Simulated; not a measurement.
**Fe_Si (Si site 1) in SiC (P6_3mc), charge 0**

Wanted: the geometry of Fe_Si (Si site 1) at charge 0 in SiC (P6_3mc), and the states that it brings. We take a cell of 96 host atoms with 1 Si taken out and 1 Fe put in.

Main program and level: unnamed code; plane-wave PAW DFT, PBE; relaxation and single points of a defect supercell.

## (1) The structure

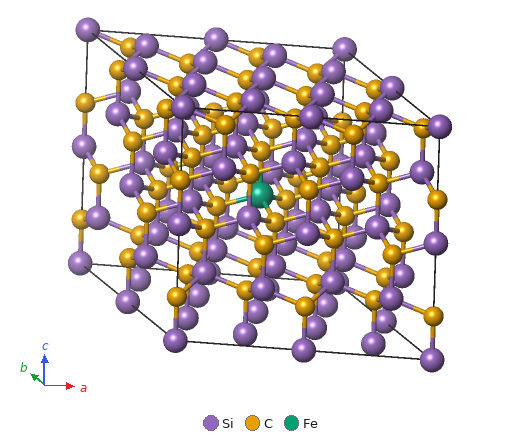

Start, viewed slightly off an axis; silicon purple, carbon orange, iron teal. Some periodic images of atoms are drawn too.

The cell holds 96 atoms: 47 Si, 48 C and 1 Fe. Cell: a = 10.718 Å, b = 10.718 Å, c = 10.129 Å, α = 90.0°, β = 90.0°, γ = 120.0°. It derives from SiC (space group P6_3mc). Nearest the centre at fractional (0.500, 0.500, 0.500): Fe73 at 0.00 Å, C45 at 1.89 Å, C67 at 1.89 Å, C92 at 1.89 Å, C88 at 1.90 Å, Si50 at 3.09 Å, Si27 at 3.09 Å, Si2 at 3.09 Å.

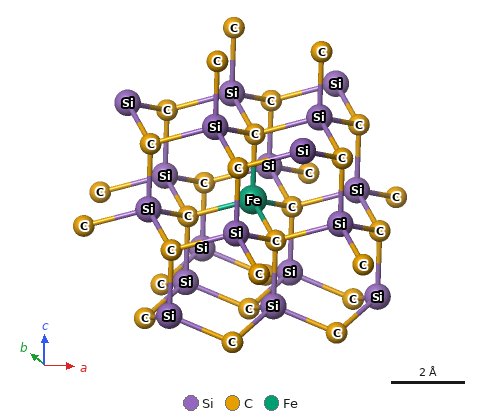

The atoms within 5 Å of the centre.

Screening for the image-charge correction: ε∞ = (7.02, 7.02, 7.32), ε0 = (10.34, 10.34, 11.03), from a response run on this crystal (DFPT, PBE) at that run's own cell.

The cell's shortest repeat is 10.1 Å.

The total moment is held at 4 μB.

## (2) Geometry, PBE

Each atom starts 0.05 Å or so off its site in a random direction: a symmetric start keeps its symmetry, and would miss off-centre moves and Jahn–Teller distortions. Forces are taken at the zone centre alone. The moment is locked at 4 μB to get this spin state; other moments, where tried, are runs of their own.

File q0_M4.relax_smeared/input.yaml:

```yaml
crystal:
  lattice:
    - [9.28237719, 5.35918297, 0.0]
    - [-9.28237719, 5.35918297, 0.0]
    - [0.0, 0.0, 10.12929976]
  atoms:
    - { symbol: Si, position: [0.0, 0.0, 0.49984705] }
    - { symbol: Si, position: [0.16666667, 0.33333333, 0.49984705] }
    - { symbol: Si, position: [0.33333333, 0.16666667, 0.49984705] }
[... 1 atom line left out ...]
    - { symbol: Si, position: [0.16666667, 0.16666667, 0.24990202] }
[... 3 atom lines left out ...]
    - { symbol: Si, position: [0.33333333, 0.33333333, 0.74990194] }
[... 4 atom lines left out ...]
    - { symbol: C, position: [0.16666667, 0.33333333, 0.18730022] }
    - { symbol: C, position: [0.33333333, 0.16666667, 0.18730022] }
[... 1 atom line left out ...]
    - { symbol: C, position: [0.16666667, 0.33333333, 0.68730009] }
    - { symbol: C, position: [0.33333333, 0.16666667, 0.68730009] }
    - { symbol: C, position: [0.0, 0.33333333, 0.43794092] }
    - { symbol: C, position: [0.16666667, 0.16666667, 0.43794092] }
    - { symbol: C, position: [0.33333333, 0.0, 0.43794092] }
[... 5 atom lines left out ...]
    - { symbol: Si, position: [0.33333333, 0.66666667, 0.49984705] }
[... 2 atom lines left out ...]
    - { symbol: Si, position: [0.33333333, 0.5, 0.24990202] }
[... 1 atom line left out ...]
    - { symbol: Si, position: [0.16666667, 0.5, 0.74990194] }
[... 6 atom lines left out ...]
    - { symbol: C, position: [0.33333333, 0.66666667, 0.18730022] }
[... 2 atom lines left out ...]
    - { symbol: C, position: [0.33333333, 0.66666667, 0.68730009] }
    - { symbol: C, position: [0.0, 0.83333333, 0.43794092] }
    - { symbol: C, position: [0.16666667, 0.66666667, 0.43794092] }
    - { symbol: C, position: [0.33333333, 0.5, 0.43794092] }
[... 4 atom lines left out ...]
    - { symbol: Si, position: [0.66666667, 0.33333333, 0.49984705] }
[... 1 atom line left out ...]
    - { symbol: Si, position: [0.5, 0.33333333, 0.24990202] }
[... 2 atom lines left out ...]
    - { symbol: Si, position: [0.5, 0.16666667, 0.74990194] }
[... 6 atom lines left out ...]
    - { symbol: C, position: [0.66666667, 0.33333333, 0.18730022] }
[... 2 atom lines left out ...]
    - { symbol: C, position: [0.66666667, 0.33333333, 0.68730009] }
[... 1 atom line left out ...]
    - { symbol: C, position: [0.5, 0.33333333, 0.43794092] }
    - { symbol: C, position: [0.66666667, 0.16666667, 0.43794092] }
    - { symbol: C, position: [0.83333333, 0.0, 0.43794092] }
[... 3 atom lines left out ...]
    - { symbol: Fe, position: [0.5, 0.5, 0.49984705], spin: 4.0 }
    - { symbol: Si, position: [0.66666667, 0.83333333, 0.49984705] }
    - { symbol: Si, position: [0.83333333, 0.66666667, 0.49984705] }
    - { symbol: Si, position: [0.5, 0.83333333, 0.24990202] }
    - { symbol: Si, position: [0.66666667, 0.66666667, 0.24990202] }
    - { symbol: Si, position: [0.83333333, 0.5, 0.24990202] }
    - { symbol: Si, position: [0.5, 0.66666667, 0.74990194] }
    - { symbol: Si, position: [0.66666667, 0.5, 0.74990194] }
    - { symbol: Si, position: [0.83333333, 0.83333333, 0.74990194] }
[... 3 atom lines left out ...]
    - { symbol: C, position: [0.5, 0.5, 0.18730022] }
    - { symbol: C, position: [0.66666667, 0.83333333, 0.18730022] }
    - { symbol: C, position: [0.83333333, 0.66666667, 0.18730022] }
    - { symbol: C, position: [0.5, 0.5, 0.68730009] }
    - { symbol: C, position: [0.66666667, 0.83333333, 0.68730009] }
    - { symbol: C, position: [0.83333333, 0.66666667, 0.68730009] }
    - { symbol: C, position: [0.5, 0.83333333, 0.43794092] }
    - { symbol: C, position: [0.66666667, 0.66666667, 0.43794092] }
    - { symbol: C, position: [0.83333333, 0.5, 0.43794092] }
[... 2 atom lines left out ...]
    - { symbol: C, position: [0.83333333, 0.83333333, 0.93794079] }
  host:
    repeats: [2, 2, 1]
    atoms:
      - { symbol: Si, position: [0.0, 0.0, 0.49984705] }
      - { symbol: Si, position: [0.33333333, 0.66666667, 0.49984705] }
      # ... 22 more atoms of the perfect host
basis:
  ecutwfc: 420
  xc_grid: 2
hamiltonian:
  xc: pbe
kpoints:
  mp_grid: { grid: [1, 1, 1] }
magnetization:
  spin_polarized: true
  initial_magnetization: 4
  spin_locking: { lock_magnetization: hard }
scf:
  occupations: { method: fermi_dirac, width: 0.01 }
  max_iter: 60
output:
  forces: true
  charged_corrections:
    epsilon: [7.02, 7.02, 7.32]
    static_epsilon: [10.34, 10.34, 11.03]
    defect_position: [0.5, 0.5, 0.499847]
relax:
  f_tol: 0.01
  max_steps: 80
  random_displacement: { amplitude: 0.05, seed: 3012 }
checkpoint:
  write: "../q0_M4.relax_smeared.run"
  compress: false
  write_wavefunctions: true
  write_every: 100000
```

Launch:

```
dft run input.yaml --threads 4 --pin off --max-ram 9420MiB --backend cpu --events-out ev --progress --plain --runs-dir out
```

Numbers of over 12 decimals in the logs are rounded to 6 here.

Output:

```text
[... repeated set-up lines and file paths are left out, and long positions are rounded to six places ...]
Engine: dft, aarch64-unknown-linux-gnu
Pseudopotentials: kind: paw
Pseudopotential: Si, paw, valence charge 4, recommended cutoff 420 eV (normal), Si.paw
Pseudopotential: C, paw, valence charge 4, recommended cutoff 420 eV (normal), C.paw
Pseudopotential: Fe, paw, valence charge 16, recommended cutoff 420 eV (normal), Fe.paw
Functional definition: PBE
  parameter kappa = 0.804
  parameter beta = 0.066725
  exchange = pbe_x(kappa = kappa, mu = beta*pi^2/3)
  correlation = pbe_c(beta = beta)
Crystal: 96 atoms, lattice volume = 1007.783 Å³
Basis set: ecut = 420 eV, 19671 PW (Γ), exchange–correlation on 144×144×144 points (8 copies of the dense FFT grid, shifted against one another)
Bands: 296, of which v1, the nominal top of the filled ones, is band 198 counted from 1 (197 counted from 0)
Symmetry: 1 space group operations
k-points: 1
Non-local potential: Si, projectors of the file, l = 0: 2, l = 1: 2, l = 2: 2
Non-local potential: C, projectors of the file, l = 0: 2, l = 1: 2, l = 2: 1
Non-local potential: Fe, projectors of the file, l = 0: 3, l = 1: 2, l = 2: 3, l = 3: 1
PAW form: soft (Blöchl's): semilocal exchange-correlation on the pseudo side does not see the compensation charge
PAW one-centre angular grid: Si, 110 points (default); XC on 64 Gauss nodes
PAW one-centre angular grid: C, 110 points (default); XC on 64 Gauss nodes
PAW one-centre angular grid: Fe, 590 points (default); XC on 64 Gauss nodes
Initial density: superposition of atomic densities (chi_scale 0.1, normalization cell, long waves kept (reshape's long-wave potential 0.22 eV rms))
Starting moments: Σ|m| = 4 μB on 1 of 96 sites
Initial wavefunctions: pseudopotential atomic-orbital guess
Functional: x = pbe(κ = 0.804, μ = 0.219515), c = pbe(β = 0.066725)
SCF iter   1: F=—  HF=-46504.973332 eV  |F-HF|=—  |Δ(HF+E_count)|=         —  Δρ=7.65e-2 (↑7.48e-2 ↓7.65e-2)  dr2=2.87e2  dr2_m=1.16e0  M=4.000 μB ∫|m|=4.250 μB  β_m=0.30  ethr=3.10e-3  ⟨swp⟩=6.0  Hψ=2665  notcnv=0  defer=46
preconditioner: auto → Resta (q_TF=auto, 2.335 Å⁻¹)  ε∞=4.3  [insulator: Δε(μ)=0.123 eV  Ē_g=12.666 eV  σ=0.010 eV  W_gap=1.00  n_scr=210 (ndim 8)  ℏωp=23.0 eV  f_vac=0.000  D(μ)=0.44/eV (n_scr^D=0)  ε∞_Penn≈4.3]
spin=Collinear: Resta preconditioning applied to the charge; magnetization (m = ρ↑ − ρ↓) channel mixes plain (no charge-response kernel on spin).
SCF iter   2: F=—  HF=-46445.190271 eV  |F-HF|=—  |Δ(HF+E_count)|=    5.98e1  Δρ=4.42e-2 (↑4.42e-2 ↓4.23e-2)  dr2=8.86e1  dr2_m=2.81e-1  M=4.000 μB ∫|m|=4.175 μB  β_m=0.46  ethr=3.10e-3  ⟨swp⟩=3.0  Hψ=1110  notcnv=0  defer=178
SCF iter   3: F=—  HF=-46436.827627 eV  |F-HF|=—  |Δ(HF+E_count)|=    8.36e0  Δρ=9.81e-2 (↑2.83e-2 ↓9.81e-2)  dr2=1.82e2  dr2_m=1.24e1  M=4.000 μB ∫|m|=4.016 μB  β_m=0.32  ethr=3.10e-3  ⟨swp⟩=3.5  Hψ=1333  notcnv=0  defer=178  recentre
SCF iter   4: F=—  HF=-46421.234889 eV  |F-HF|=—  |Δ(HF+E_count)|=    1.56e1  Δρ=1.42e-2 (↑1.42e-2 ↓1.33e-2)  dr2=5.08e0  dr2_m=3.81e-2  M=4.000 μB ∫|m|=4.154 μB  β_m=0.47  ethr=3.10e-3  ⟨swp⟩=3.5  Hψ=1130  notcnv=0  defer=178
SCF iter   5: F=—  HF=-46420.754409 eV  |F-HF|=—  |Δ(HF+E_count)|=   4.80e-1  Δρ=4.64e-3 (↑4.64e-3 ↓4.57e-3)  dr2=5.74e-1  dr2_m=1.12e-2  M=4.000 μB ∫|m|=4.173 μB  β_m=0.51  ethr=1.28e-3  ⟨swp⟩=2.5  Hψ=759  notcnv=0  defer=178
SCF iter   6: F=—  HF=-46420.779147 eV  |F-HF|=—  |Δ(HF+E_count)|=   2.47e-2  Δρ=1.54e-3 (↑1.54e-3 ↓1.12e-3)  dr2=6.13e-2  dr2_m=2.85e-3  M=4.000 μB ∫|m|=4.159 μB  β_m=0.55  ethr=1.45e-4  ⟨swp⟩=2.5  Hψ=660  notcnv=0  defer=178
SCF iter   7: F=—  HF=-46420.795293 eV  |F-HF|=—  |Δ(HF+E_count)|=   1.61e-2  Δρ=1.73e-3 (↑1.73e-3 ↓6.56e-4)  dr2=3.94e-2  dr2_m=6.59e-3  M=4.000 μB ∫|m|=4.187 μB  β_m=0.50  ethr=1.55e-5  ⟨swp⟩=2.5  Hψ=746  notcnv=0  defer=178
SCF iter   8: F=—  HF=-46420.797561 eV  |F-HF|=—  |Δ(HF+E_count)|=   2.27e-3  Δρ=3.97e-4 (↑3.97e-4 ↓3.70e-4)  dr2=3.31e-3  dr2_m=3.63e-4  M=4.000 μB ∫|m|=4.174 μB  β_m=0.72  ethr=9.94e-6  ⟨swp⟩=2.0  Hψ=693  notcnv=0  defer=178
SCF iter   9: F=—  HF=-46420.799960 eV  |F-HF|=—  |Δ(HF+E_count)|=   2.40e-3  Δρ=1.89e-4 (↑1.89e-4 ↓1.18e-4)  dr2=8.22e-4  dr2_m=5.50e-5  M=4.000 μB ∫|m|=4.175 μB  β_m=0.67  ethr=8.35e-7  ⟨swp⟩=2.0  Hψ=824  notcnv=0  defer=178
SCF iter  10: F=—  HF=-46420.800933 eV  |F-HF|=—  |Δ(HF+E_count)|=   9.73e-4  Δρ=6.82e-5 (↑6.82e-5 ↓2.94e-5)  dr2=6.79e-5  dr2_m=1.15e-5  M=4.000 μB ∫|m|=4.177 μB  β_m=0.73  ethr=2.08e-7  ⟨swp⟩=2.0  Hψ=803  notcnv=0  defer=178
SCF iter  11: F=—  HF=-46420.800959 eV  |F-HF|=—  |Δ(HF+E_count)|=   2.59e-5  Δρ=9.01e-5 (↑5.64e-5 ↓9.01e-5)  dr2=2.17e-4  dr2_m=5.56e-6  M=4.000 μB ∫|m|=4.177 μB  β_m=0.73  ethr=1.71e-8  ⟨swp⟩=2.0  Hψ=816  notcnv=0  defer=178
SCF iter  12: F=—  HF=-46420.800942 eV  |F-HF|=—  |Δ(HF+E_count)|=   1.66e-5  Δρ=3.76e-5 (↑3.76e-5 ↓8.59e-6)  dr2=1.54e-5  dr2_m=3.24e-6  M=4.000 μB ∫|m|=4.178 μB  β_m=0.75  ethr=1.71e-8  ⟨swp⟩=2.0  Hψ=903  notcnv=0  defer=178
SCF iter  13: F=—  HF=-46420.800943 eV  |F-HF|=—  |Δ(HF+E_count)|=   4.87e-7  Δρ=1.66e-5 (↑1.66e-5 ↓6.34e-6)  dr2=3.31e-6  dr2_m=7.40e-7  M=4.000 μB ∫|m|=4.178 μB  β_m=0.82  ethr=3.89e-9  ⟨swp⟩=2.0  Hψ=685  notcnv=0  defer=178
SCF iter  14: F=-46420.800942 eV  HF=-46420.800943 eV  |F-HF|=3.14e-7  |Δ(HF+E_count)|=  5.68e-10  Δρ=6.94e-6 (↑6.94e-6 ↓1.99e-6)  dr2=5.06e-7  dr2_m=1.25e-7  M=4.000 μB ∫|m|=4.178 μB  ethr=6.31e-10  ⟨swp⟩=3.0  Hψ=1391  notcnv=0
SCF 1 converged in 14 iterations: F = -46420.800942 eV  dr2 = 5.06e-7
  greatest PAW one-centre occupation: 1.001 electrons in one spin orbital (limit 2), on the Fe atom at site 72 (counted from 0), in its partial waves of l = 1
relax step   1: F+E_penalty+E_count = -46420.80094231 eV  Δ(F+E_penalty+E_count) = +0.000e0 eV  max|allowed force component| = 2.096e0 eV/Å  Δτ_max = 0.0000 Å  (14 SCF iters, dr2 threshold 2.50e-6 eV, accepted)
[... the SCF cycles and remarks between the steps are left out from here to the last step ...]
relax step   2: F+E_penalty+E_count = -46422.91644379 eV  Δ(F+E_penalty+E_count) = -2.116e0 eV  max|allowed force component| = 1.204e0 eV/Å  Δτ_max = 0.0624 Å  (7 SCF iters, dr2 threshold 1.00e-4 eV, accepted)
relax step   3: F+E_penalty+E_count = -46423.21614644 eV  Δ(F+E_penalty+E_count) = -2.997e-1 eV  max|allowed force component| = 1.403e0 eV/Å  Δτ_max = 0.2000 Å  (7 SCF iters, dr2 threshold 9.05e-5 eV, accepted)
relax step   4: F+E_penalty+E_count = -46423.71545085 eV  Δ(F+E_penalty+E_count) = -4.993e-1 eV  max|allowed force component| = 1.768e-1 eV/Å  Δτ_max = 0.1505 Å  (7 SCF iters, dr2 threshold 1.00e-4 eV, accepted)
relax step   5: F+E_penalty+E_count = -46423.72608512 eV  Δ(F+E_penalty+E_count) = -1.063e-2 eV  max|allowed force component| = 8.966e-2 eV/Å  Δτ_max = 0.0099 Å  (7 SCF iters, dr2 threshold 1.95e-6 eV, accepted)
relax step   6: F+E_penalty+E_count = -46423.72818854 eV  Δ(F+E_penalty+E_count) = -2.103e-3 eV  max|allowed force component| = 3.812e-2 eV/Å  Δτ_max = 0.0071 Å  (7 SCF iters, dr2 threshold 5.02e-7 eV, accepted)
relax step   7: F+E_penalty+E_count = -46423.72354556 eV  Δ(F+E_penalty+E_count) = +4.643e-3 eV  max|allowed force component| = 1.498e-1 eV/Å  Δτ_max = 0.0256 Å  (9 SCF iters, dr2 threshold 2.63e-7 eV, rejected (line search))
relax step   8: F+E_penalty+E_count = -46423.72843962 eV  Δ(F+E_penalty+E_count) = -2.511e-4 eV  max|allowed force component| = 3.963e-2 eV/Å  Δτ_max = 0.0109 Å  (9 SCF iters, accepted)
relax step   9: F+E_penalty+E_count = -46423.72876874 eV  Δ(F+E_penalty+E_count) = -3.291e-4 eV  max|allowed force component| = 6.400e-3 eV/Å  Δτ_max = 0.0054 Å  (7 SCF iters, dr2 threshold 2.84e-7 eV, accepted)
iter 1 solved again at ethr=3.68e-11 eV; its pass at ethr=3.10e-3 eV (dr2=1.46e-7 eV) is discarded
SCF iter   1: F=—  HF=-46423.728769 eV  |F-HF|=—  |Δ(HF+E_count)|=         —  Δρ=2.78e-6 (↑2.78e-6 ↓1.31e-6)  dr2=1.45e-7  dr2_m=1.86e-8  M=4.000 μB ∫|m|=4.225 μB  β_m=0.30  ethr=3.68e-11  ⟨swp⟩=1.0  Hψ=1648  notcnv=0  defer=184
SCF iter   2: F=-46423.728769 eV  HF=-46423.728769 eV  |F-HF|=4.87e-9  |Δ(HF+E_count)|=   1.08e-8  Δρ=1.35e-6 (↑1.35e-6 ↓1.03e-6)  dr2=2.70e-8  dr2_m=6.66e-9  M=4.000 μB ∫|m|=4.225 μB  ethr=2.53e-11  ⟨swp⟩=2.0  Hψ=1511  notcnv=0
SCF 10 converged in 2 iterations: F = -46423.728769 eV  dr2 = 2.70e-8
relax step  10: F+E_penalty+E_count = -46423.72876882 eV  Δ(F+E_penalty+E_count) = -7.598e-8 eV  max|allowed force component| = 6.351e-3 eV/Å  Δτ_max = 0.0000 Å  (2 SCF iters, accepted)
NSCF: frozen V_eff on 1 k-points
the band table was solved once a step of the walk had ended and its energy, with any forces and stress, was formed, with the checks that follow a solve (2761 applications of the Hamiltonian). They found nothing against the state; [...]
SCF converged after 2 iterations
Magnetization: 4.0000 μB (200.0000 up, 196.0000 down)
Absolute magnetization: 4.2289 μB (∫|ρ↑−ρ↓|, with the PAW one-centre terms)
Spin contamination: 0.1114 ħ² per cell (⟨S²⟩ above its minimum at these occupations)
Per-site moments (μB) at R_I (Å): [(0.000497423, 0.780933), (0.00854421, 0.774510), (0.00854083, 0.774434), [... 93 left out ...]
Free energy (F): -46423.728769 eV
Harris-Foulkes:  -46423.728769 eV  (|F-HF|=4.87e-9)
Internal energy: -46423.728738 eV  (E = F + TS)
E sigma→0 (E₀):  -46423.728753 eV
Entropy (-TS):   -0.000031 eV (-0.000 meV/atom)
Fermi energy:    10.224650 (↑ 10.224650, ↓ 9.916568) eV
--- Per-component energies (eV) ---
  E_band       = 965.839432
  E_kinetic    = 6781.467154
  E_local      = -9062.251367  (includes V_loc(G=0)·N_el)
  E_nonlocal   = 2673.698703
  E_hartree    = 3320.567718
  E_xc         = -5111.455923
  E_vxc        = -5334.658276  (∫ρ·V_xc dr)
  E_paw        = -30229.985333  (= ΣΔE_a)
  E_vpaw       = -733.555881  (= ΣTr[D̂ρ^β])
  E_aug_tail   = 0.001415  (compensation charges beyond the density's cutoff)
  E_ewald      = -14795.771106
  E_smearing   = -0.000031  (= −TS)
  E_closure    = 0.000000  (closes the sum)
  Σ components = -46423.728769   (vs F -46423.728769, Δ=0.00e0)
--- Forces (eV/Å), atoms counted from 1 ---
  atom   1  Si    -0.00029881     0.00067401     0.00059602
  atom   2  Si    -0.00159801    -0.00011541     0.00170142
  [... 24 atoms left out ...]
  atom  27  Si    -0.00182448    -0.00180931     0.00061409
  [... 17 atoms left out ...]
  atom  45  C      0.00296270     0.00331466    -0.00320169
  [... 4 atoms left out ...]
  atom  50  Si    -0.00012179    -0.00080942     0.00117600
  [... 16 atoms left out ...]
  atom  67  C     -0.00141353     0.00635091    -0.00326073
  [... 5 atoms left out ...]
  atom  73  Fe    -0.00122822    -0.00273509     0.00264758
  atom  74  Si    -0.00220257     0.00170495     0.00285574
  atom  75  Si     0.00052813     0.00127547     0.00352235
  [... 12 atoms left out ...]
  atom  88  C      0.00191566     0.00038595     0.00017172
  [... 3 atoms left out ...]
  atom  92  C      0.00281014    -0.00409134    -0.00442658
  [... 4 atoms left out ...]
  max |Σ_I F_I| component: 3.09e-5 eV/Å
--- Band table (eV) ---
  k-point 0 ↑: bands = ["-79.5428", "-45.6753", "-45.5451", "-45.4763", [... 288 left out ...] "17.4589", "17.4601", "17.4787", "17.5197"]
  k-point 0 ↓: bands = ["-76.2064", "-42.5118", "-42.3540", "-42.0587", [... 288 left out ...] "17.4708", "17.4715", "17.4893", "17.5355"]
--- Relaxed structure (10 steps of the walk, 9 accepted, 0 SCFs on fresh bases) ---
  F+E_penalty+E_count = -46423.72876882 eV   max|allowed force component| = 6.351e-3 eV/Å
  atoms:
    - { symbol: Si, position: [-3.525566183560738e-5, -0.000414, 0.499489] }
    - { symbol: Si, position: [0.166569, 0.332836, 0.500505] }
    [... 24 atoms left out ...]
    - { symbol: Si, position: [0.332920, 0.668117, 0.499611] }
    [... 17 atoms left out ...]
    - { symbol: C, position: [0.327081, 0.501634, 0.437692] }
    [... 4 atoms left out ...]
    - { symbol: Si, position: [0.668483, 0.332526, 0.499603] }
    [... 16 atoms left out ...]
    - { symbol: C, position: [0.501991, 0.326676, 0.437682] }
    [... 5 atoms left out ...]
    - { symbol: Fe, position: [0.500290, 0.499901, 0.499109] }
    - { symbol: Si, position: [0.666470, 0.833060, 0.498334] }
    - { symbol: Si, position: [0.833425, 0.666080, 0.498327] }
    [... 12 atoms left out ...]
    - { symbol: C, position: [0.496335, 0.495975, 0.692305] }
    [... 3 atoms left out ...]
    - { symbol: C, position: [0.674176, 0.673816, 0.432885] }
    [... 4 atoms left out ...]
```

Run time: 4.3 min. Hardware: 4 threads of Arm Neoverse N1, shared host; peak memory 2 GiB.

(Continued in part 2 of 2.)

[Logs are printed without paths, hosts, clocks, repeated set-up lines and the standing remarks that a program may print on its own settings, such as how far it seeks lower states.]

[Hosts, paths, dates, database ids (printed as entryN), source tags and the programs' standing remarks are cut or masked in the printed files.]

[A defect's name tells the site on which it was built; relaxed atoms can leave that site.]

[For some hosts the program warned that the k-mesh of the response run may be too coarse for force constants and the static dielectric constant; such warnings are not shown here.]
